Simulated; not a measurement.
C5H13Al: geometry relaxation

C5H13Al, computed with RKS PBE0-D4/def2-SVP.

The geometry: GFN2-xTB start. Figures and captions count atoms from 1; the log counts them from 0 in places.

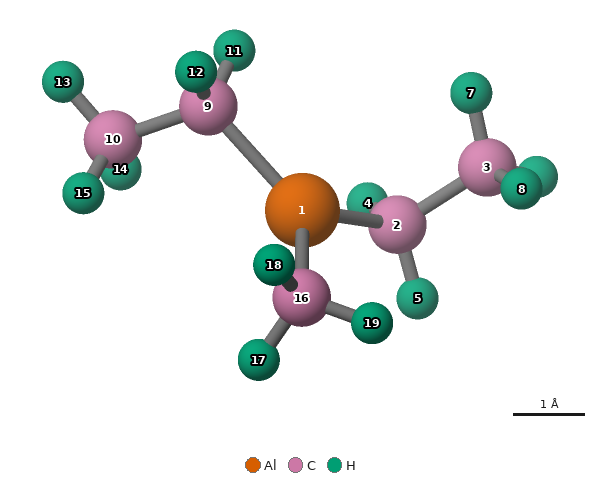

**Figure 1.** The input geometry (ball-and-stick view, seen at a tilt; atoms are numbered from 1 in the order of the input). Sticks mark near contacts. Bond lengths as drawn: Al–C 1.99 to 2.01 Å, C–C 1.54 Å and C–H 1.09 to 1.10 Å.

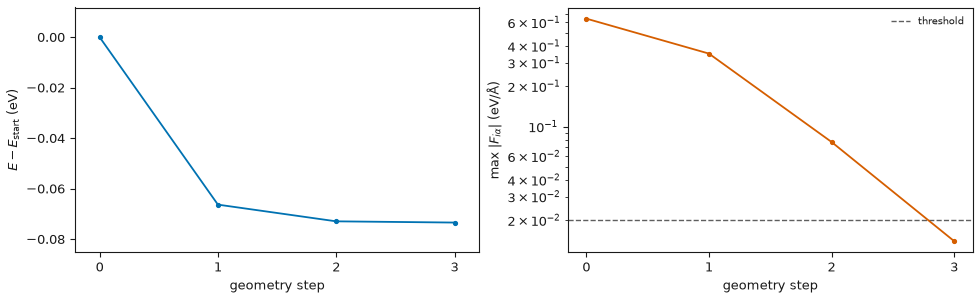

**Figure 2.** Progress of the relaxation, step by step (the first geometry is step 0 here and step 1 in the log).

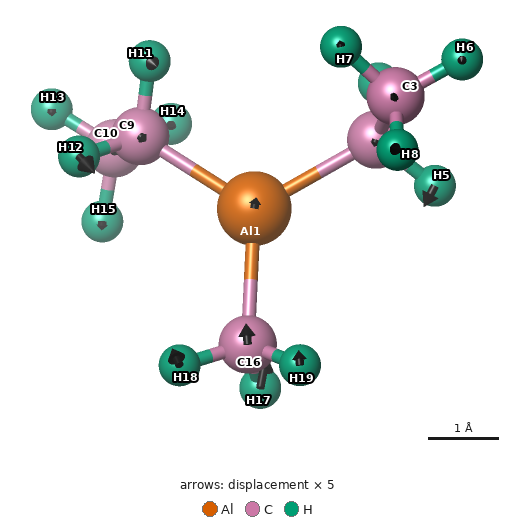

**Figure 3.** The starting structure with the displacements as black arrows, magnified 5 times (ball-and-stick view, seen at a tilt). The two geometries are laid on each other by the best rigid fit. H17 moves most after the best rigid fit: 0.11 Å. By element the largest moves are H 0.11 Å, C 0.06 Å, Al 0.03 Å. Among the contacts that change: Al1–C2 2.011 → 1.975 Å, Al1–C16 1.993 → 1.964 Å, C10–H13 1.091 → 1.104 Å, C16–H17 1.095 → 1.106 Å. Among the angles that change: Al1–C16–H17 112.7° → 110.0°, C2–Al1–C9 117.8° → 120.0°. After 3 geometry steps the energy has fallen by 0.073 eV. The largest force component goes from 0.64 to 0.014 eV/Å. (Atoms are counted from 1 in the order of the input.)

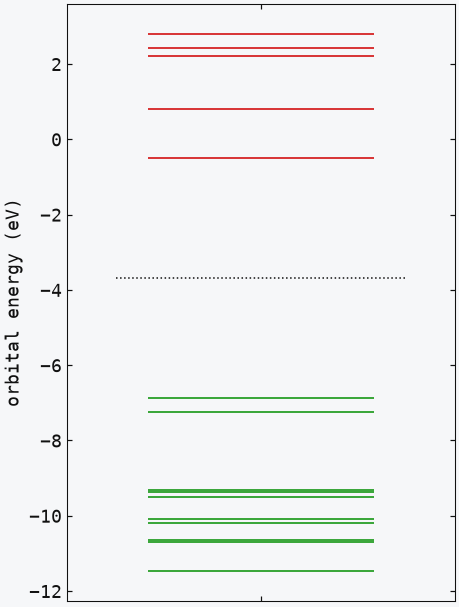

**Figure 4.** Orbital energies near the frontier; the dotted line parts filled from empty levels, and levels within 0.02 eV of each other stand side by side. Highest filled −6.86 eV, lowest empty −0.49 eV, 6.37 eV apart.

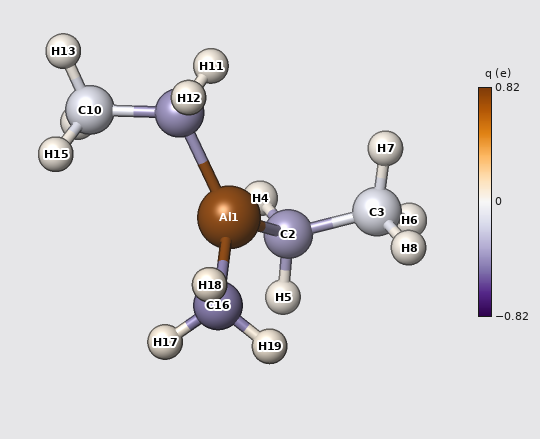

**Figure 5.** Mulliken charges, as the colour of each atom (ball-and-stick view, seen at a tilt; atoms are numbered from 1 in the order of the input). By element: Al +0.78, C −0.45 to −0.12 and H +0.04 to +0.07 e.

The input that produced these results follows, with the program's output.

Input file
```yaml
crystal:
  periodic: [false, false, false]
  atoms:
    - {symbol: Al, position_ang: [-0.206660, -0.392810, 0.002960]}
    - {symbol: C, position_ang: [1.804150, -0.367230, 0.003650]}
    - {symbol: C, position_ang: [2.418240, -0.339470, 1.415340]}
    - {symbol: H, position_ang: [2.186560, 0.506310, -0.547370]}
    - {symbol: H, position_ang: [2.210620, -1.242550, -0.525060]}
    - {symbol: H, position_ang: [3.508360, -0.325670, 1.375140]}
    - {symbol: H, position_ang: [2.088020, 0.543490, 1.961610]}
    - {symbol: H, position_ang: [2.111840, -1.215530, 1.986170]}
    - {symbol: C, position_ang: [-1.167530, 1.373760, -0.002680]}
    - {symbol: C, position_ang: [-1.648900, 1.794800, -1.403840]}
    - {symbol: H, position_ang: [-0.520770, 2.174350, 0.388740]}
    - {symbol: H, position_ang: [-2.044120, 1.358240, 0.662600]}
    - {symbol: H, position_ang: [-2.181520, 2.746560, -1.372850]}
    - {symbol: H, position_ang: [-0.804430, 1.900640, -2.084350]}
    - {symbol: H, position_ang: [-2.319490, 1.044960, -1.822260]}
    - {symbol: C, position_ang: [-1.204460, -2.118090, -0.006780]}
    - {symbol: H, position_ang: [-1.393020, -2.490620, -1.019370]}
    - {symbol: H, position_ang: [-2.183670, -2.039890, 0.477760]}
    - {symbol: H, position_ang: [-0.653240, -2.911250, 0.510600]}
basis:
  gaussian: {orbitals: def2-SVP}
hamiltonian: {xc: pbe0, dispersion: d4}
scf: {lower_state_search: "off"}
output: {orbitals: {seedname: orbitals}}
relax: {f_tol: 0.02, max_steps: 100}
```

Launched with:
```bash
dft run in.yaml --threads 2 --pin off --events-out ev --progress --plain --max-ram 32768MiB --backend cuda --devices 0, --max-vram 18GiB
```

The program's output
```
Functional definition: PBE0
  name "PBE0"
  cite "Adamo & Barone, J. Chem. Phys. 110, 6158 (1999) doi:10.1063/1.478522"
  cite "Perdew, Burke & Ernzerhof, Phys. Rev. Lett. 77, 3865 (1996) doi:10.1103/PhysRevLett.77.3865"
  parent pbe
  parameter a = 0.25
  parameter kappa = 0.804
  parameter beta = 0.06672455060314922
  exchange = (1 - a)*pbe_x(kappa = kappa, mu = beta*pi^2/3) + a*exact_x
  correlation = pbe_c(beta = beta)
these checks for a lower state are left out or cut short: stability, starts, cluster_reference, orbital_swaps, neighbouring_geometries, increment
1701 factors; integrals over basis functions are off by at most 3.8e-4 eV
mean field evaluation 1: about -11963.3925 eV, gradient 7.8e1 eV
mean field evaluation 2: about -11958.1183 eV, gradient 8.7e1 eV
mean field evaluation 4: about -11978.5862 eV, gradient 2.4e0 eV
mean field evaluation 8: about -11978.6230 eV, gradient 7.2e-2 eV
mean field evaluation 16: about -11978.6230 eV, gradient 1.9e-5 eV
mean field -11978.62300255 eV, -440.2062759414 hartree, gradient 5.8e-6 eV, S^2 0.000000; 0 other end points of the search recorded, 0 dependent functions left out
the calculation of the forces begins
reference -11978.62303664 eV, -440.2062771942 hartree; 28, 28 occupied and 125, 125 virtual orbitals, 1701 factors
relax step   1: F+E_penalty+E_count = -11978.92095272 eV  Δ(F+E_penalty+E_count) = +0.000e0 eV  max|allowed force component| = 6.412e-1 eV/Å  Δτ_max = 0.0000 Å  (15 SCF iters, accepted)
these checks for a lower state are left out or cut short: stability, starts, cluster_reference, orbital_swaps, neighbouring_geometries, increment
1701 factors; integrals over basis functions are off by at most 3.7e-4 eV
mean field -11978.68640256 eV, -440.2086058489 hartree, gradient 2.8e-6 eV, S^2 0.000000; 0 other end points of the search recorded, 0 dependent functions left out
the calculation of the forces begins
reference -11978.68643643 eV, -440.2086070934 hartree; 28, 28 occupied and 125, 125 virtual orbitals, 1701 factors
relax step   2: F+E_penalty+E_count = -11978.98727414 eV  Δ(F+E_penalty+E_count) = -6.632e-2 eV  max|allowed force component| = 3.513e-1 eV/Å  Δτ_max = 0.0713 Å  (17 SCF iters, accepted)
these checks for a lower state are left out or cut short: stability, starts, cluster_reference, orbital_swaps, neighbouring_geometries, increment
1701 factors; integrals over basis functions are off by at most 3.7e-4 eV
mean field evaluation 32: about -11978.6918 eV, gradient 2.3e-6 eV
mean field -11978.69181842 eV, -440.2088048779 hartree, gradient 2.3e-6 eV, S^2 0.000000; 0 other end points of the search recorded, 0 dependent functions left out
the calculation of the forces begins
reference -11978.69185214 eV, -440.2088061172 hartree; 28, 28 occupied and 125, 125 virtual orbitals, 1701 factors
relax step   3: F+E_penalty+E_count = -11978.99389005 eV  Δ(F+E_penalty+E_count) = -6.616e-3 eV  max|allowed force component| = 7.680e-2 eV/Å  Δτ_max = 0.0246 Å  (18 SCF iters, accepted)
these checks for a lower state are left out or cut short: stability, starts, cluster_reference, orbital_swaps, neighbouring_geometries, increment
1701 factors; integrals over basis functions are off by at most 3.7e-4 eV
mean field -11978.69216765 eV, -440.2088177119 hartree, gradient 1.5e-6 eV, S^2 0.000000; 0 other end points of the search recorded, 0 dependent functions left out
the calculation of the forces begins
reference -11978.69220134 eV, -440.2088189501 hartree; 28, 28 occupied and 125, 125 virtual orbitals, 1701 factors
relax step   4: F+E_penalty+E_count = -11978.99437444 eV  Δ(F+E_penalty+E_count) = -4.844e-4 eV  max|allowed force component| = 1.394e-2 eV/Å  Δτ_max = 0.0110 Å  (13 SCF iters, accepted)
Total energy: -11978.99440813 eV, -440.2199248449 hartree
Atom 0 at    -0.185909    -0.368053     0.009483 Å, force    -0.003777    -0.007105     0.001793 eV/Å
Atom 1 at     1.788636    -0.382733     0.000362 Å, force     0.013856    -0.002682     0.004019 eV/Å
Atom 2 at     2.400581    -0.339881     1.407459 Å, force    -0.003166     0.003762    -0.002179 eV/Å
Atom 3 at     2.153835     0.482053    -0.583519 Å, force     0.003785    -0.003931    -0.000190 eV/Å
Atom 4 at     2.153212    -1.280520    -0.531007 Å, force    -0.004082     0.003623    -0.001020 eV/Å
Atom 5 at     3.503967    -0.335833     1.387754 Å, force    -0.006349    -0.000136     0.000968 eV/Å
Atom 6 at     2.093705     0.561325     1.965676 Å, force     0.003153    -0.005685    -0.000615 eV/Å
Atom 7 at     2.101174    -1.210295     2.016218 Å, force     0.001696     0.007124    -0.002527 eV/Å
Atom 8 at    -1.159118     1.350245     0.001417 Å, force    -0.004459     0.013940    -0.006206 eV/Å
Atom 9 at    -1.647508     1.768874    -1.392305 Å, force     0.003832    -0.002493     0.003126 eV/Å
Atom 10 at    -0.508675     2.141312     0.416702 Å, force    -0.004966     0.002222     0.000575 eV/Å
Atom 11 at    -2.025046     1.283905     0.685605 Å, force     0.005168    -0.001721     0.002262 eV/Å
Atom 12 at    -2.191582     2.728886    -1.377864 Å, force     0.002081    -0.006197    -0.000482 eV/Å
Atom 13 at    -0.813181     1.892951    -2.103982 Å, force    -0.007265    -0.000749     0.001128 eV/Å
Atom 14 at    -2.333853     1.024699    -1.831127 Å, force     0.004640     0.004062     0.001930 eV/Å
Atom 15 at    -1.179981    -2.061916     0.000016 Å, force    -0.006349     0.000779     0.005214 eV/Å
Atom 16 at    -1.332867    -2.405742    -1.039657 Å, force     0.002103    -0.001216     0.000584 eV/Å
Atom 17 at    -2.181191    -1.978012     0.453506 Å, force     0.004185    -0.003565    -0.004478 eV/Å
Atom 18 at    -0.636219    -2.871265     0.515271 Å, force    -0.004087    -0.000031    -0.003905 eV/Å
Dipole moment:     0.000170    -0.004028    -0.003960 e Å
Checks for a lower state left out: stability, starts, cluster_reference, orbital_swaps, neighbouring_geometries, increment
```

Trajectory as extended XYZ (Å, eV, eV/Å), 4 frames, from step=1 to step=4
```
19
Properties=species:S:1:pos:R:3:forces:R:3 step=1 energy=-11978.92095
Al   -0.2067   -0.3928    0.0030    0.1294   0.1864  -0.0292
C     1.8041   -0.3672    0.0037   -0.2226  -0.0649   0.1863
C     2.4182   -0.3395    1.4153   -0.4423  -0.0166  -0.6379
H     2.1866    0.5063   -0.5474   -0.1143   0.1297  -0.1443
H     2.2106   -1.2426   -0.5251   -0.0585  -0.1527  -0.1448
H     3.5084   -0.3257    1.3751    0.3829   0.0086   0.0934
H     2.0880    0.5435    1.9616   -0.0309   0.3467   0.3302
H     2.1118   -1.2155    1.9862   -0.0166  -0.3366   0.3412
C    -1.1675    1.3738   -0.0027    0.0359  -0.2387  -0.2084
C    -1.6489    1.7948   -1.4038    0.2893  -0.3273   0.6412
H    -0.5208    2.1744    0.3887    0.1768  -0.0234   0.1247
H    -2.0441    1.3582    0.6626   -0.0759  -0.1274   0.1765
H    -2.1815    2.7466   -1.3728   -0.1903   0.3258  -0.0985
H    -0.8044    1.9006   -2.0844    0.2572   0.1180  -0.3841
H    -2.3195    1.0450   -1.8223   -0.3267  -0.2122  -0.2803
C    -1.2045   -2.1181   -0.0068    0.2469   0.4816   0.1540
H    -1.3930   -2.4906   -1.0194    0.0014  -0.0282  -0.3306
H    -2.1837   -2.0399    0.4778   -0.2317   0.0865   0.1034
H    -0.6532   -2.9112    0.5106    0.1898  -0.1553   0.1071
19
Properties=species:S:1:pos:R:3:forces:R:3 step=2 energy=-11978.98727
Al   -0.1910   -0.3730    0.0042   -0.0059  -0.0081   0.0039
C     1.7953   -0.3800    0.0017   -0.1521   0.0124   0.1151
C     2.4055   -0.3433    1.4160   -0.1223  -0.0083  -0.3479
H     2.1477    0.4947   -0.5741    0.0320   0.0156   0.0077
H     2.1704   -1.2669   -0.5394   -0.0085  -0.0137   0.0073
H     3.5041   -0.3288    1.3835    0.1319   0.0051   0.0588
H     2.0882    0.5484    1.9751   -0.0151   0.0988   0.0798
H     2.1133   -1.2202    2.0114   -0.0165  -0.0884   0.0720
C    -1.1686    1.3559   -0.0015    0.0753  -0.1296  -0.1396
C    -1.6486    1.7775   -1.4041    0.1032  -0.0790   0.3513
H    -0.5060    2.1360    0.4136   -0.0066   0.0415  -0.0085
H    -2.0349    1.3030    0.6825   -0.0050  -0.0222  -0.0051
H    -2.1829    2.7377   -1.3789   -0.0686   0.1114  -0.0573
H    -0.8096    1.8951   -2.1049    0.0765   0.0273  -0.0933
H    -2.3349    1.0384   -1.8415   -0.0782  -0.0654  -0.0536
C    -1.1855   -2.0774   -0.0010    0.0833   0.1654   0.0798
H    -1.3572   -2.4302   -1.0314   -0.0036  -0.0190  -0.0778
H    -2.1752   -1.9907    0.4739   -0.0438   0.0024   0.0022
H    -0.6301   -2.8764    0.5149    0.0240  -0.0463   0.0053
19
Properties=species:S:1:pos:R:3:forces:R:3 step=3 energy=-11978.99389
Al   -0.1888   -0.3716    0.0084    0.0083   0.0112  -0.0024
C     1.7864   -0.3792    0.0005    0.0137   0.0038   0.0443
C     2.4004   -0.3399    1.4092   -0.0269  -0.0074  -0.0735
H     2.1479    0.4899   -0.5800    0.0008  -0.0159   0.0045
H     2.1514   -1.2739   -0.5357    0.0114   0.0041   0.0048
H     3.5036   -0.3331    1.3864   -0.0057   0.0004   0.0089
H     2.0912    0.5585    1.9705    0.0038  -0.0064   0.0008
H     2.1031   -1.2142    2.0132    0.0054   0.0080   0.0051
C    -1.1584    1.3496    0.0001   -0.0050   0.0158  -0.0580
C    -1.6452    1.7715   -1.3958    0.0184  -0.0236   0.0768
H    -0.5048    2.1384    0.4157   -0.0151  -0.0077  -0.0005
H    -2.0239    1.2834    0.6846   -0.0040   0.0107  -0.0025
H    -2.1875    2.7324   -1.3790    0.0010  -0.0057  -0.0063
H    -0.8095    1.8949   -2.1058   -0.0091  -0.0016   0.0012
H    -2.3323    1.0283   -1.8346    0.0024   0.0072  -0.0054
C    -1.1814   -2.0674    0.0010    0.0038   0.0223   0.0241
H    -1.3413   -2.4123   -1.0371    0.0009  -0.0028   0.0045
H    -2.1789   -1.9814    0.4630    0.0106  -0.0131  -0.0135
H    -0.6321   -2.8739    0.5154   -0.0146   0.0007  -0.0130
19
Properties=species:S:1:pos:R:3:forces:R:3 step=4 energy=-11978.99437
Al   -0.1859   -0.3681    0.0095   -0.0038  -0.0071   0.0018
C     1.7886   -0.3827    0.0004    0.0139  -0.0027   0.0040
C     2.4006   -0.3399    1.4075   -0.0032   0.0038  -0.0022
H     2.1538    0.4821   -0.5835    0.0038  -0.0039  -0.0002
H     2.1532   -1.2805   -0.5310   -0.0041   0.0036  -0.0010
H     3.5040   -0.3358    1.3878   -0.0063  -0.0001   0.0010
H     2.0937    0.5613    1.9657    0.0032  -0.0057  -0.0006
H     2.1012   -1.2103    2.0162    0.0017   0.0071  -0.0025
C    -1.1591    1.3502    0.0014   -0.0045   0.0139  -0.0062
C    -1.6475    1.7689   -1.3923    0.0038  -0.0025   0.0031
H    -0.5087    2.1413    0.4167   -0.0050   0.0022   0.0006
H    -2.0250    1.2839    0.6856    0.0052  -0.0017   0.0023
H    -2.1916    2.7289   -1.3779    0.0021  -0.0062  -0.0005
H    -0.8132    1.8930   -2.1040   -0.0073  -0.0007   0.0011
H    -2.3339    1.0247   -1.8311    0.0046   0.0041   0.0019
C    -1.1800   -2.0619    0.0000   -0.0063   0.0008   0.0052
H    -1.3329   -2.4057   -1.0397    0.0021  -0.0012   0.0006
H    -2.1812   -1.9780    0.4535    0.0042  -0.0036  -0.0045
H    -0.6362   -2.8713    0.5153   -0.0041   0.0000  -0.0039
```

Key numbers

| quantity | value |
| --- | --- |
| outcome | converged |
| total energy | −11978.9944 eV |
| mean-field energy | −11978.6922 eV |
| dispersion energy | −0.3022 eV |
| HOMO | −6.86 eV |
| LUMO | −0.49 eV |
| largest force (length of the vector) at the end | 0.016 eV/Å |
| dipole moment | 0.03 D |
| hardware | 2 CPU threads and a GPU, shared host |
| wall time | 16 s (CPU time 12 s) |
| peak memory | 0.9 GiB |

Hardware used: one NVIDIA H100 GPU, with 2 threads of AMD EPYC 7R13. The machine and GPU were shared, and the program was a development build.
